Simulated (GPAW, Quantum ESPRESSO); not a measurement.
# GeSe (Fm-3m): the Ge K absorption edge, part 4 of 4

Aim: the Ge K edge of GeSe (Fm-3m) by two routes, a Lanczos recursion (XSpectra) and a sum over empty bands (GPAW), to see which features are robust.

Quantum ESPRESSO 7.5 and GPAW 26.7.0; core-hole supercells, plane-wave PAW LDA.

So far. Step 8 (The field without a hole (GPAW)): The mesh shows a gap of only 0.16 eV, so the system is treated as a metal and the core electron is put at the Fermi level (neutral cell). Step 9 (Spectrum without a core hole, Ge atom 2 (GPAW)): Main maxima below 30 eV (height): 1.4 eV (1.94), 3.6 eV (1.98), 11.8 eV (0.78) and 18.8 eV (0.88). 

## Step 11: Spectrum with XCH, Ge atom 2 (GPAW) (continued)

Level of this step: X-ray absorption from dipole matrix elements to empty bands, plane-wave PAW LDA (GPAW).

The Ge K spectrum, Ge atom 2, excited-electron core hole (neutral cell) (energy from the lowest empty level; intensity scaled to a mean of 1 over the first 20 eV):

```csv
E (eV),intensity
-2.0,0.03
-0.5,1.02
1.0,2.05
2.5,2.55
4.0,1.86
5.5,0.65
7.0,0.32
8.5,0.36
10.0,0.62
11.5,0.81
13.0,0.73
14.5,0.67
16.0,0.73
17.5,0.83
19.0,0.84
20.5,0.74
22.0,0.70
23.5,0.70
25.0,0.69
26.5,0.71
28.0,0.75
```

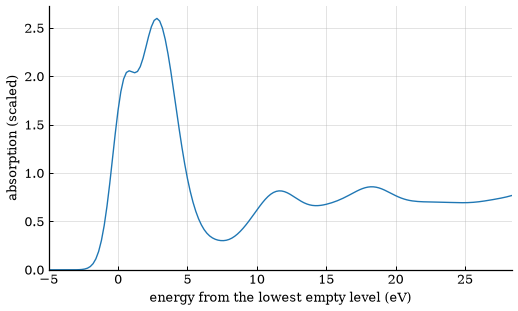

The Ge K edge, Ge atom 2, excited-electron core hole (neutral cell): main maxima at 2.8, 11.6 and 18.2 eV.

Main maxima below 27 eV (height): 2.8 eV (2.60), 11.6 eV (0.82) and 18.2 eV (0.86). 

## Step 12: The two programs side by side

The line shapes differ (Lorentzian half width 0.98 eV up to 4 eV, rising linearly to 1.75 eV at 25 eV (not a setting of the program: the run's 0.4 eV curve was folded afterwards with a further Lorentzian), against Gaussian full width 1.96 eV up to 4 eV, rising linearly to 3.5 eV at 25 eV), so both get a further Gaussian of 1.5 eV full width before they are compared; the Lorentzian tails remain.

```csv
E (eV),XSpectra,GPAW
-2.00,0.31,0.11
-1.25,0.49,0.43
-0.50,0.80,1.05
0.25,1.25,1.67
1.00,1.71,2.02
1.75,1.95,2.23
2.50,1.94,2.40
3.25,1.88,2.29
4.00,1.67,1.82
4.75,1.29,1.21
5.50,0.94,0.74
6.25,0.72,0.46
7.00,0.62,0.35
7.75,0.56,0.33
8.50,0.55,0.38
9.25,0.59,0.48
10.00,0.68,0.61
10.75,0.77,0.73
11.50,0.84,0.78
12.25,0.84,0.78
13.00,0.78,0.73
13.75,0.74,0.69
14.50,0.74,0.68
15.25,0.75,0.69
16.00,0.78,0.73
16.75,0.83,0.78
17.50,0.87,0.82
18.25,0.88,0.84
19.00,0.84,0.83
19.75,0.80,0.79
20.50,0.77,0.74
21.25,0.76,0.72
22.00,0.76,0.71
22.75,0.76,0.70
23.50,0.77,0.70
24.25,0.77,0.70
25.00,0.77,0.70
25.75,0.77,0.70
26.50,0.76,0.72
27.25,0.75,0.73
28.00,0.73,0.75
```

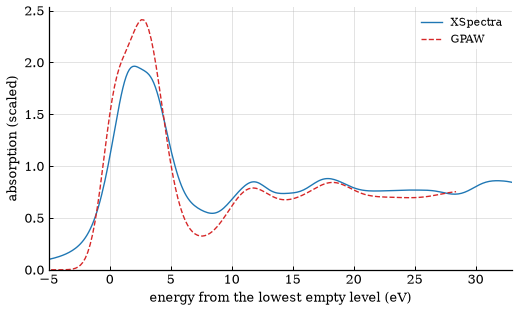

XSpectra and GPAW after a common extra broadening.

```csv
,XSpectra,GPAW
k mesh of the spectrum,4×4×4,6×6×6
cutoff (eV),544,500
"highest intensity below 24 eV after the common broadening, eV (height)",2.0 (1.96),2.6 (2.41)
"core time, hole field and spectrum",90 s,–
```

## Step 13: With and without the hole

XSpectra's curves. Both curves are counted from their own zero, so only the shift of weight within the empty states shows.

```csv
E (eV),no hole,XCH
-2.0,0.22,0.28
-1.0,0.37,0.52
0.0,0.77,1.05
1.0,1.48,1.82
2.0,1.61,2.02
3.0,1.74,1.92
4.0,1.74,1.75
5.0,1.59,1.13
6.0,1.28,0.72
7.0,0.87,0.60
8.0,0.67,0.54
9.0,0.63,0.54
10.0,0.64,0.68
11.0,0.71,0.81
12.0,0.80,0.89
13.0,0.77,0.76
14.0,0.71,0.73
15.0,0.71,0.74
16.0,0.75,0.76
17.0,0.80,0.86
18.0,0.83,0.89
19.0,0.84,0.85
20.0,0.84,0.78
21.0,0.78,0.76
22.0,0.74,0.76
23.0,0.73,0.76
24.0,0.73,0.77
25.0,0.72,0.77
26.0,0.72,0.77
27.0,0.73,0.76
28.0,0.73,0.72
29.0,0.72,0.73
30.0,0.72,0.80
31.0,0.73,0.86
32.0,0.78,0.86
```

With each curve scaled to its own mean, the area from −2 to 6 eV with the hole is 10.7 against 10.1, and the centre of weight from −1 to 20 eV moves by -0.2 eV (first and strongest maxima below 20 eV: 1.6 eV (1.64), 3.3 eV (1.77) and 19.5 eV (0.85) without the hole, 1.6 eV (2.12), 3.3 eV (1.98) and 17.8 eV (0.90) with it); the shape changes all the same, by 19 % r.m.s.

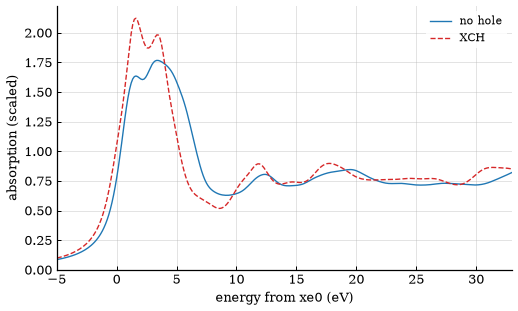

The Ge K edge with and without the core hole, each from its own zero; the highest intensity below 24 eV lies at 1.6 eV with the hole.

## Step 14: Runs not followed above

These runs aren't followed: redraws of a spectrum that repeat one shown, runs with a planted fault or a state judged unsound, or a program's part that gave no sound spectrum.

| program | step | status | elapsed |
| --- | --- | --- | --- |
| Quantum ESPRESSO | no core hole, redrawn | converged | 2.9 s |
| Quantum ESPRESSO | spectrum with XCH, redrawn | converged | 1 s |

## Step 15: Results

```
absorber and edge                                     : Ge K, atom 2 of the ground-state input (counted from 1)
surroundings                                          : 6 Se at 2.81 Å (octahedral, site symmetry m-3m)
highest intensity below 24 eV (XSpectra, narrow line) : 1.6 eV above the zero, height 2.12
```

**Reading.** The two programs agree on where the features lie, less on their heights: 20 % r.m.s. remains over the first 14 eV after a relative shift of 0.2 eV; their raw zeros differ by 7 eV. What differs may come from the PAW partial waves, meshes, cutoffs and line shapes. In XSpectra the Ge K edge of atom 2, with 6 Se at 2.81 Å (octahedral, site symmetry m-3m), has its highest intensity of the first 24 eV at 1.6 eV above the zero, 2.1 times the mean level of the first 20 eV (Lorentzian half width 0.98 eV up to 4 eV, rising linearly to 1.75 eV at 25 eV (not a setting of the program: the run's 0.4 eV curve was folded afterwards with a further Lorentzian)). In XSpectra: With each curve scaled to its own mean, the area from −2 to 6 eV with the hole is 10.7 against 10.1, and the centre of weight from −1 to 20 eV moves by -0.2 eV (first and strongest maxima below 20 eV: 1.6 eV (1.64), 3.3 eV (1.77) and 19.5 eV (0.85) without the hole, 1.6 eV (2.12), 3.3 eV (1.98) and 17.8 eV (0.90) with it); the shape changes all the same, by 19 % r.m.s. In GPAW: With each curve scaled to its own mean, the area from −2 to 6 eV with the hole is 12.1 against 11.2, and the centre of weight from −1 to 20 eV moves by -0.3 eV (first and strongest maxima below 20 eV: 1.4 eV (1.94), 3.6 eV (1.98) and 18.8 eV (0.88) without the hole, 2.8 eV (2.60), 11.6 eV (0.82) and 18.2 eV (0.86) with it); the shape changes all the same, by 25 % r.m.s. 3 further runs of this session are left out of this account as redundant. The unit cell's mesh shows no gap over 0.35 eV. That is right for a metallic compound; for a small-gap or correlated insulator it would be the fault of the functional or of the assumed magnetic order, and the hole would be screened too well. The holes are only 5.6 Å apart, so the shape is probably not converged with cell size; no larger cell was run here. The structure is a computed Materials Project entry and may be a hypothetical form.

Measured cost of this study's runs, whether or not they are used above (LDA, GeSe), on shared hosts:

| program | run | atoms | k-mesh | cutoff | spectrum's k-mesh | empty bands | core hole | hardware | wall time |
| --- | --- | --- | --- | --- | --- | --- | --- | --- | --- |
| Quantum ESPRESSO's pw.x | SCF | 2 | 8×8×8 | 40 Ry | – | – | – | 4 MPI ranks of Arm Neoverse V2 | 1.5 s |
| Quantum ESPRESSO's xspectra.x | absorption spectrum | 2 | 7×7×7 | 40 Ry | – | – | – | 4 MPI ranks of Arm Neoverse V2 | 8.2 s |
| Quantum ESPRESSO's xspectra.x | a stored spectrum broadened anew | 2 | 7×7×7 | 40 Ry | – | – | – | 1 thread of Arm Neoverse V2 | 2.9 s |
| Quantum ESPRESSO's pw.x | SCF | 8 | 5×5×5 | 40 Ry | – | – | XCH | 4 MPI ranks of Arm Neoverse V2 | 7 s |
| Quantum ESPRESSO's xspectra.x | absorption spectrum | 8 | 4×4×4 | 40 Ry | – | – | XCH | 4 MPI ranks of Arm Neoverse V2 | 16 s |
| Quantum ESPRESSO's xspectra.x | a stored spectrum broadened anew | 8 | 4×4×4 | 40 Ry | – | – | XCH | 1 thread of Arm Neoverse V2 | 1 s |

Each time is that of one step. Some steps read the files of earlier runs, which need not all be listed here.

[Banner, clock and machine lines of the logs are left out without a mark of their own.]

[Logs are printed without paths, hosts, clocks, repeated set-up lines and the standing remarks that a program may print on its own settings, such as how far it seeks lower states.]

[Hosts, paths, dates, database ids (printed as entryN), source tags and the programs' standing remarks are cut or masked in the printed files.]

[Lists of maxima count a maximum above −3 eV only where it reaches 4 % of the highest in the window and stands out from its surroundings by 2 % of it (1.5 % where it reaches 55 %); shoulders and weaker maxima are passed over, and of the rest the first, up to two pre-edge ones and the few strongest are named.]
